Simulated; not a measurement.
# How the lattice of Sc takes up heat

Sc, cubic, space group Fm3̄m (No. 225), with a = 4.472 Å. The phonons behind the curve were computed with LDA by linear response on a 4 × 4 × 4 mesh of wavevectors (a plane-wave cutoff of 1061 eV and 12 × 12 × 12 k-points).

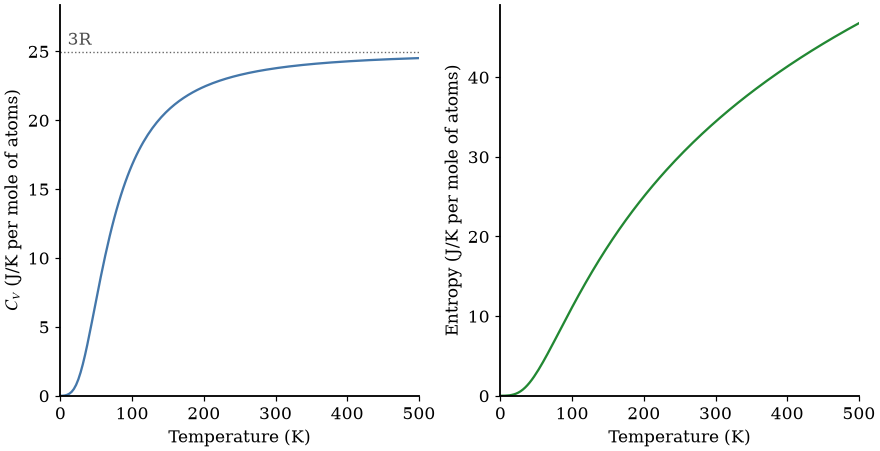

At 300 K the heat capacity is 23.8 J/K per mole of atoms, 95 % of the classical 3R = 24.9. Half of 3R is reached at 73 K and 90 % at 201 K. The highest phonon frequency is 208 cm⁻¹, which corresponds to 299 K: far below that temperature the stiffest modes are hardly excited. The vibrational entropy at 300 K is 34.4 J/K per mole of atoms. All of this is harmonic, at constant volume.

This is not the usual form of Sc, which has the space group P6₃/mmc.

Run time: 3.6 min on 4 threads of Arm Neoverse V2, shared host (DFPT phonons and electron-phonon coupling, LDA, Sc, 1 atom, k-mesh 12×12×12, cutoff 1061.2 eV, q-mesh 4×4×4).
